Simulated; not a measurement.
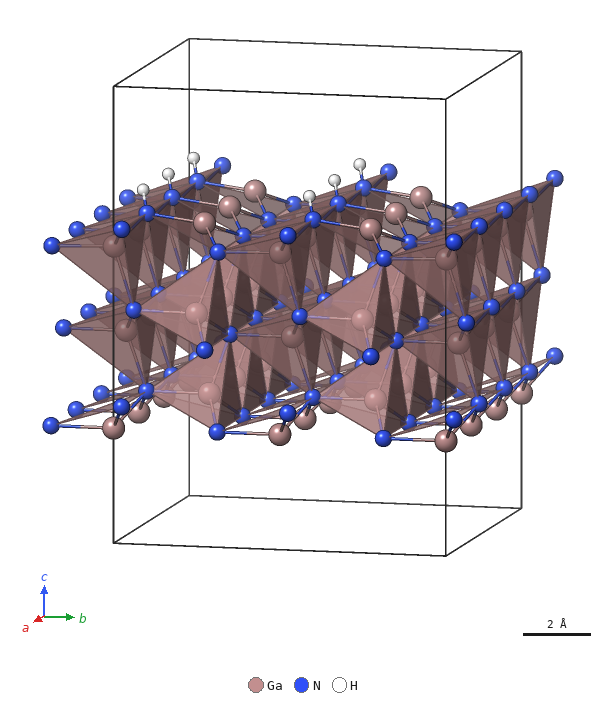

The input geometry (polyhedral view of the 3 × 2 repeat of the cell, with the vacuum cut short, seen slightly off an axis; polyhedra are completed across the faces of the cell). An atom can appear more than once, as a periodic image.

## Ga6HN6: geometry relaxation (part 1 of 4)

Ga6HN6 (slab, 13 atoms in the cell), computed with DFT LDA, scalar-relativistic, plane waves, PAW, spin-polarised.

The structure derives from an entry of the Crystallography Open Database. The input holds or restrains some coordinates. Forces given for the steps count only the free coordinates.

### Log
```
Engine: dft, x86_64-unknown-linux-gnu
Pseudopotentials: kind: paw
Pseudopotential: Ga, paw, valence charge 13, recommended cutoff 420 eV (normal), Ga.paw
Pseudopotential: N, paw, valence charge 5, recommended cutoff 420 eV (normal), N.paw
Pseudopotential: H, paw, valence charge 1, recommended cutoff 420 eV (normal), H.paw
Functional definition: SPW92
  exchange = slater_x
  correlation = pw_c
Crystal: 13 atoms, lattice volume = 410.858 Å³
Basis set: ecut = 420 eV, 8035 PW (Γ)
Bands: 68, of which v1, the nominal top of the filled ones, is band 55 counted from 1 (54 counted from 0)
Symmetry: 1 space group operations
k-points: 21 of 40 (time reversal used)
Non-local potential: Ga, projectors of the file, l = 0: 2, l = 1: 2, l = 2: 3, l = 3: 1
Non-local potential: N, projectors of the file, l = 0: 2, l = 1: 2, l = 2: 1
Non-local potential: H, projectors of the file, l = 0: 2, l = 1: 1
PAW form: soft (Blöchl's): semilocal exchange-correlation on the pseudo side does not see the compensation charge
PAW frozen core: Ga, regenerated for the run's functional, and the local potential with it (the file was generated under x = pbe(κ = 0.804, μ = 0.2195149727645171), c = pbe(β = 0.06672455060314922))
PAW frozen core: N, regenerated for the run's functional, and the local potential with it (the file was generated under x = pbe(κ = 0.804, μ = 0.2195149727645171), c = pbe(β = 0.06672455060314922))
PAW one-centre angular grid: Ga, 590 points (default); XC on 64 Gauss nodes
PAW one-centre angular grid: N, 110 points (default); XC on 64 Gauss nodes
PAW one-centre angular grid: H, 110 points (default); XC on 64 Gauss nodes
Initial density: superposition of atomic densities (neutral atoms: chi_scale 0, normalization atom)
Starting moments: Σ|m| = 1 μB on 1 of 13 sites
Initial wavefunctions: pseudopotential atomic-orbital guess
Functional: x = slater, c = lda
SCF iter   1: F=—  HF=-24515.000210 eV  |F-HF|=—  |Δ(HF+E_count)|=         —  Δρ=4.85e-2 (↑4.74e-2 ↓4.85e-2)  dr2=5.16e1  dr2_m=3.53e-1  M=0.073 μB ∫|m|=0.170 μB  β_m=0.30  ethr=3.10e-3  p=-0.000 e·Å  D=-2.22e-7 V/Å  ΔV_dip=0.00 eV  dr2_dipole=2.60e0  V_vac-E_F(+/−)=6.09/6.09 eV  ⟨swp⟩=7.1  Hψ=12400  notcnv=0  defer=68
efield: sawtooth ramp at fractional position 0.9208 (placed from the atoms, in the widest stretch of the axis that holds none; the zero of the levels goes with the place), width 0.1000; the density the first Hamiltonian is built on has a dipole p = -0.000 e·Å; the dipole correction subtracts the counter field D = -2.22e-7 V/Å, which shifts the + side's vacuum level by +0.00 eV against the − side's; the planar-averaged density in the ramp window peaks in size at 1.1e-5 e/Å³
preconditioner: auto → LDOS  [metal: Δε(μ)=0.022 eV  Ē_g=16.094 eV  σ=0.050 eV  W_gap=0.24  n_scr=60 (ndim 8)  ℏωp=19.1 eV  f_vac=0.615  D(μ)=2.09/eV (n_scr^D=6)]
spin=Collinear: LDOS preconditioning applied to the charge; magnetization (m = ρ↑ − ρ↓) channel mixes plain (no charge-response kernel on spin).
SCF iter   2: F=—  HF=-24505.968206 eV  |F-HF|=—  |Δ(HF+E_count)|=    9.03e0  Δρ=2.71e-2 (↑2.60e-2 ↓2.71e-2)  dr2=1.81e1  dr2_m=1.89e-1  M=0.030 μB ∫|m|=0.133 μB  β_m=0.30  ethr=3.10e-3  p=0.090 e·Å  D=3.95e-2 V/Å  ΔV_dip=-1.00 eV  dr2_dipole=1.15e0  V_vac-E_F(+/−)=4.88/5.88 eV  ⟨swp⟩=3.0  Hψ=6154  notcnv=0  defer=290  κ⁻¹=1.0e0(r=1)
preconditioner: auto → Resta (q_TF=auto, 2.187 Å⁻¹)  ε∞=2.4  [insulator: Δε(μ)=0.053 eV  Ē_g=16.314 eV  σ=0.050 eV  W_gap=0.53  n_scr=60 (ndim 8)  ℏωp=19.1 eV  f_vac=0.617  D(μ)=1.43/eV (n_scr^D=6)  ε∞_Penn≈2.4  vacuum switching on, ρ_ref=1.9e-2 e/Å³]
spin=Collinear: Resta preconditioning applied to the charge; magnetization (m = ρ↑ − ρ↓) channel mixes plain (no charge-response kernel on spin).
SCF iter   3: F=—  HF=-24502.272560 eV  |F-HF|=—  |Δ(HF+E_count)|=    3.70e0  Δρ=1.15e-2 (↑1.04e-2 ↓1.15e-2)  dr2=3.33e0  dr2_m=9.88e-2  M=0.042 μB ∫|m|=0.115 μB  β_m=0.30  ethr=3.10e-3  p=0.322 e·Å  D=1.42e-1 V/Å  ΔV_dip=-3.60 eV  dr2_dipole=1.23e0  V_vac-E_F(+/−)=2.97/6.56 eV  ⟨swp⟩=3.6  Hψ=6082  notcnv=0  defer=355  κ⁻¹=8.6e-2(r=2)
SCF iter   4: F=—  HF=-24501.885331 eV  |F-HF|=—  |Δ(HF+E_count)|=   3.87e-1  Δρ=8.32e-3 (↑7.39e-3 ↓8.32e-3)  dr2=8.87e-1  dr2_m=5.44e-2  M=0.071 μB ∫|m|=0.104 μB  β_m=0.30  ethr=3.05e-3  p=0.130 e·Å  D=5.74e-2 V/Å  ΔV_dip=-1.45 eV  dr2_dipole=8.62e-2  V_vac-E_F(+/−)=3.31/4.76 eV  ⟨swp⟩=2.6  Hψ=3636  notcnv=0  defer=317  κ⁻¹=2.1e-2(r=3)
SCF iter   5: F=—  HF=-24501.760092 eV  |F-HF|=—  |Δ(HF+E_count)|=   1.25e-1  Δρ=4.91e-3 (↑4.25e-3 ↓4.91e-3)  dr2=2.92e-1  dr2_m=2.94e-2  M=0.067 μB ∫|m|=0.094 μB  β_m=0.30  ethr=8.14e-4  p=0.135 e·Å  D=5.93e-2 V/Å  ΔV_dip=-1.50 eV  dr2_dipole=9.23e-2  V_vac-E_F(+/−)=3.10/4.61 eV  ⟨swp⟩=2.9  Hψ=3793  notcnv=0  defer=302  κ⁻¹=1.5e-3(r=4)
SCF iter   6: F=—  HF=-24501.883682 eV  |F-HF|=—  |Δ(HF+E_count)|=   1.24e-1  Δρ=4.50e-3 (↑4.50e-3 ↓4.27e-3)  dr2=4.76e0  dr2_m=1.66e-2  M=0.022 μB ∫|m|=0.050 μB  β_m=0.30  ethr=2.68e-4  p=0.039 e·Å  D=1.72e-2 V/Å  ΔV_dip=-0.44 eV  dr2_dipole=2.29e0  V_vac-E_F(+/−)=3.59/4.03 eV  ⟨swp⟩=4.3  Hψ=4238  notcnv=0  defer=307  κ⁻¹=4.4e-4(r=5)
SCF iter   7: F=—  HF=-24501.752883 eV  |F-HF|=—  |Δ(HF+E_count)|=   1.31e-1  Δρ=1.96e-3 (↑1.69e-3 ↓1.96e-3)  dr2=1.87e-2  dr2_m=9.10e-3  M=0.073 μB ∫|m|=0.084 μB  β_m=0.59  ethr=2.68e-4  p=0.101 e·Å  D=4.45e-2 V/Å  ΔV_dip=-1.13 eV  dr2_dipole=2.82e-3  V_vac-E_F(+/−)=3.24/4.37 eV  ⟨swp⟩=2.8  Hψ=3543  notcnv=0  defer=328
Mixer restart at iter 7: flushing history
spin-set hold released at iteration 7 (site moments contracting): the magnetisation degrees of freedom join the quasi-Newton model from the next iteration; the mixer history was flushed
SCF iter   8: F=—  HF=-24501.767439 eV  |F-HF|=—  |Δ(HF+E_count)|=   1.46e-2  Δρ=1.33e-3 (↑1.32e-3 ↓1.33e-3)  dr2=2.02e-1  dr2_m=2.23e-3  M=0.067 μB ∫|m|=0.075 μB  β_m=0.62  ethr=1.71e-5  p=0.115 e·Å  D=5.07e-2 V/Å  ΔV_dip=-1.29 eV  dr2_dipole=9.76e-2  V_vac-E_F(+/−)=3.20/4.48 eV  ⟨swp⟩=2.5  Hψ=5197  notcnv=0  defer=322  κ⁻¹=1.0e0(r=1)
density mixer auto → broyden: no gap read (density of states about μ 0.50 of a free-electron gas's, 60 screened modes)
SCF iter   9: F=—  HF=-24501.760448 eV  |F-HF|=—  |Δ(HF+E_count)|=   6.99e-3  Δρ=1.03e-3 (↑8.58e-4 ↓1.03e-3)  dr2=4.97e-3  dr2_m=1.80e-3  M=0.096 μB ∫|m|=0.101 μB  β_m=0.30  ethr=1.71e-5  p=0.099 e·Å  D=4.37e-2 V/Å  ΔV_dip=-1.11 eV  dr2_dipole=5.98e-5  V_vac-E_F(+/−)=3.25/4.36 eV  ⟨swp⟩=1.8  Hψ=2834  notcnv=0  defer=322  κ⁻¹=3.0e-3(r=2)
SCF iter  10: F=—  HF=-24501.763223 eV  |F-HF|=—  |Δ(HF+E_count)|=   2.78e-3  Δρ=4.93e-4 (↑4.11e-4 ↓4.93e-4)  dr2=1.70e-3  dr2_m=4.42e-4  M=0.140 μB ∫|m|=0.142 μB  β_m=0.31  ethr=4.56e-6  p=0.095 e·Å  D=4.19e-2 V/Å  ΔV_dip=-1.06 eV  dr2_dipole=2.22e-4  V_vac-E_F(+/−)=3.27/4.33 eV  ⟨swp⟩=2.1  Hψ=5075  notcnv=0  defer=319  κ⁻¹=3.5e-4(r=3)
SCF iter  11: F=—  HF=-24501.764186 eV  |F-HF|=—  |Δ(HF+E_count)|=   9.63e-4  Δρ=4.49e-4 (↑4.49e-4 ↓4.19e-4)  dr2=8.21e-4  dr2_m=6.30e-4  M=0.183 μB ∫|m|=0.187 μB  β_m=0.45  ethr=1.56e-6  p=0.094 e·Å  D=4.15e-2 V/Å  ΔV_dip=-1.05 eV  dr2_dipole=3.18e-4  V_vac-E_F(+/−)=3.28/4.33 eV  ⟨swp⟩=2.0  Hψ=3003  notcnv=0  defer=319  κ⁻¹=1.1e-4(r=4)
SCF iter  12: F=—  HF=-24501.765946 eV  |F-HF|=—  |Δ(HF+E_count)|=   1.76e-3  Δρ=4.40e-4 (↑4.00e-4 ↓4.40e-4)  dr2=2.57e-4  dr2_m=6.47e-4  M=0.244 μB ∫|m|=0.249 μB  β_m=0.77  ethr=7.53e-7  p=0.092 e·Å  D=4.06e-2 V/Å  ΔV_dip=-1.03 eV  dr2_dipole=9.51e-5  V_vac-E_F(+/−)=3.29/4.32 eV  ⟨swp⟩=2.2  Hψ=3316  notcnv=0  defer=316  κ⁻¹=2.9e-5(r=5)
SCF iter  13: F=—  HF=-24501.768461 eV  |F-HF|=—  |Δ(HF+E_count)|=   2.51e-3  Δρ=4.27e-4 (↑4.27e-4 ↓3.91e-4)  dr2=1.05e-3  dr2_m=5.81e-4  M=0.320 μB ∫|m|=0.328 μB  β_m=1.20  ethr=2.36e-7  p=0.093 e·Å  D=4.10e-2 V/Å  ΔV_dip=-1.04 eV  dr2_dipole=3.35e-4  V_vac-E_F(+/−)=3.29/4.33 eV  ⟨swp⟩=2.7  Hψ=4893  notcnv=0  defer=316  κ⁻¹=3.6e-4(r=5)
SCF iter  14: F=—  HF=-24501.768994 eV  |F-HF|=—  |Δ(HF+E_count)|=   5.33e-4  Δρ=6.82e-4 (↑6.82e-4 ↓5.44e-4)  dr2=5.38e-3  dr2_m=1.11e-3  M=0.416 μB ∫|m|=0.453 μB  β_m=1.20  ethr=2.36e-7  p=0.090 e·Å  D=3.95e-2 V/Å  ΔV_dip=-1.00 eV  dr2_dipole=1.22e-3  V_vac-E_F(+/−)=3.36/4.36 eV  ⟨swp⟩=3.7  Hψ=7036  notcnv=0  defer=310
Mixer restart at iter 14: flushing history
SCF iter  15: F=—  HF=-24501.774321 eV  |F-HF|=—  |Δ(HF+E_count)|=   5.33e-3  Δρ=8.34e-4 (↑8.34e-4 ↓3.67e-4)  dr2=9.61e-2  dr2_m=5.55e-4  M=0.368 μB ∫|m|=0.393 μB  β_m=1.20  ethr=2.36e-7  p=0.080 e·Å  D=3.54e-2 V/Å  ΔV_dip=-0.90 eV  dr2_dipole=4.62e-2  V_vac-E_F(+/−)=3.36/4.26 eV  ⟨swp⟩=3.1  Hψ=5903  notcnv=0  defer=311  κ⁻¹=1.0e0(r=1)
SCF iter  16: F=—  HF=-24501.771407 eV  |F-HF|=—  |Δ(HF+E_count)|=   2.91e-3  Δρ=1.63e-4 (↑1.45e-4 ↓1.63e-4)  dr2=2.85e-4  dr2_m=5.25e-5  M=0.392 μB ∫|m|=0.420 μB  β_m=1.20  ethr=2.36e-7  p=0.091 e·Å  D=3.99e-2 V/Å  ΔV_dip=-1.01 eV  dr2_dipole=9.05e-5  V_vac-E_F(+/−)=3.31/4.32 eV  ⟨swp⟩=3.2  Hψ=5272  notcnv=0  defer=305  κ⁻¹=2.3e-3(r=2)
SCF iter  17: F=—  HF=-24501.771545 eV  |F-HF|=—  |Δ(HF+E_count)|=   1.38e-4  Δρ=8.32e-5 (↑8.32e-5 ↓6.39e-5)  dr2=4.19e-4  dr2_m=8.71e-6  M=0.391 μB ∫|m|=0.416 μB  β_m=1.20  ethr=2.36e-7  p=0.092 e·Å  D=4.05e-2 V/Å  ΔV_dip=-1.03 eV  dr2_dipole=2.06e-4  V_vac-E_F(+/−)=3.29/4.32 eV  ⟨swp⟩=2.1  Hψ=3600  notcnv=0  defer=303  κ⁻¹=2.6e-4(r=3)
SCF iter  18: F=—  HF=-24501.771548 eV  |F-HF|=—  |Δ(HF+E_count)|=   2.12e-6  Δρ=3.11e-5 (↑3.11e-5 ↓2.56e-5)  dr2=1.19e-5  dr2_m=2.84e-7  M=0.392 μB ∫|m|=0.417 μB  β_m=1.20  ethr=2.06e-8  p=0.094 e·Å  D=4.13e-2 V/Å  ΔV_dip=-1.05 eV  dr2_dipole=2.65e-8  V_vac-E_F(+/−)=3.28/4.33 eV  ⟨swp⟩=26.7  Hψ=35329  notcnv=0  κ⁻¹=3.5e-5(r=4)
SCF iter  19: F=—  HF=-24501.771550 eV  |F-HF|=—  |Δ(HF+E_count)|=   2.77e-6  Δρ=2.24e-5 (↑2.24e-5 ↓1.47e-5)  dr2=1.83e-5  dr2_m=3.48e-7  M=0.393 μB ∫|m|=0.417 μB  β_m=1.20  ethr=1.09e-8  p=0.094 e·Å  D=4.14e-2 V/Å  ΔV_dip=-1.05 eV  dr2_dipole=6.89e-6  V_vac-E_F(+/−)=3.28/4.33 eV  ⟨swp⟩=16.0  Hψ=26389  notcnv=0  κ⁻¹=6.0e-6(r=5)
SCF iter  20: F=—  HF=-24501.771552 eV  |F-HF|=—  |Δ(HF+E_count)|=   1.21e-6  Δρ=7.02e-6 (↑7.02e-6 ↓4.76e-6)  dr2=1.51e-6  dr2_m=3.43e-8  M=0.392 μB ∫|m|=0.417 μB  β_m=1.20  ethr=1.09e-8  p=0.094 e·Å  D=4.14e-2 V/Å  ΔV_dip=-1.05 eV  dr2_dipole=6.14e-7  V_vac-E_F(+/−)=3.28/4.33 eV  ⟨swp⟩=14.5  Hψ=25381  notcnv=0  κ⁻¹=1.2e-6(r=6)
SCF iter  21: F=-24501.771552 eV  HF=-24501.771552 eV  |F-HF|=3.10e-8  |Δ(HF+E_count)|=   1.59e-7  Δρ=2.31e-6 (↑2.31e-6 ↓2.21e-6)  dr2=7.22e-8  dr2_m=7.79e-10  M=0.392 μB ∫|m|=0.417 μB  ethr=1.39e-9  p=0.094 e·Å  D=4.14e-2 V/Å  ΔV_dip=-1.05 eV  dr2_dipole=2.67e-9  V_vac-E_F(+/−)=3.28/4.33 eV  ⟨swp⟩=11.3  Hψ=21798  notcnv=0
at 1 of the mixer's solves, the last at iteration 13, it left a direction of its history that read negative out of its fit and stepped the other way along it
SCF 1 converged in 21 iterations: F = -24501.771552 eV  dr2 = 7.22e-8
  greatest PAW one-centre occupation: 0.996 electrons in one spin orbital (limit 2), on the Ga atom at site 8 (counted from 0), in its partial waves of l = 2
relax step   1: F+E_penalty+E_count = -24501.77155170 eV  Δ(F+E_penalty+E_count) = +0.000e0 eV  max|allowed force component| = 5.091e0 eV/Å  Δτ_max = 0.0000 Å  (21 SCF iters, dr2 threshold 2.25e-5 eV, accepted)
Initial density: handed on by an earlier stage of this run
Starting moments: Σ|m| = 1 μB on 1 of 13 sites; this step starts from the density that it was given
Initial wavefunctions: those handed on with the density
iter 1 solved again at ethr=5.19e-4 eV; its pass at ethr=3.10e-3 eV (dr2=5.66e-1 eV) is discarded
```

The LDA relaxation behind this (13 atoms in its input) needed 6.4 min (wall time) on 2 threads of Intel Xeon 6975P-C (Granite Rapids), with a peak memory of 1.3 GiB. Command: `dft run input.yaml --threads 2 --pin off --max-ram 5120MiB --backend cpu --events-out ev --progress --plain --runs-dir out`. The host was shared with other jobs. The program was a development build.
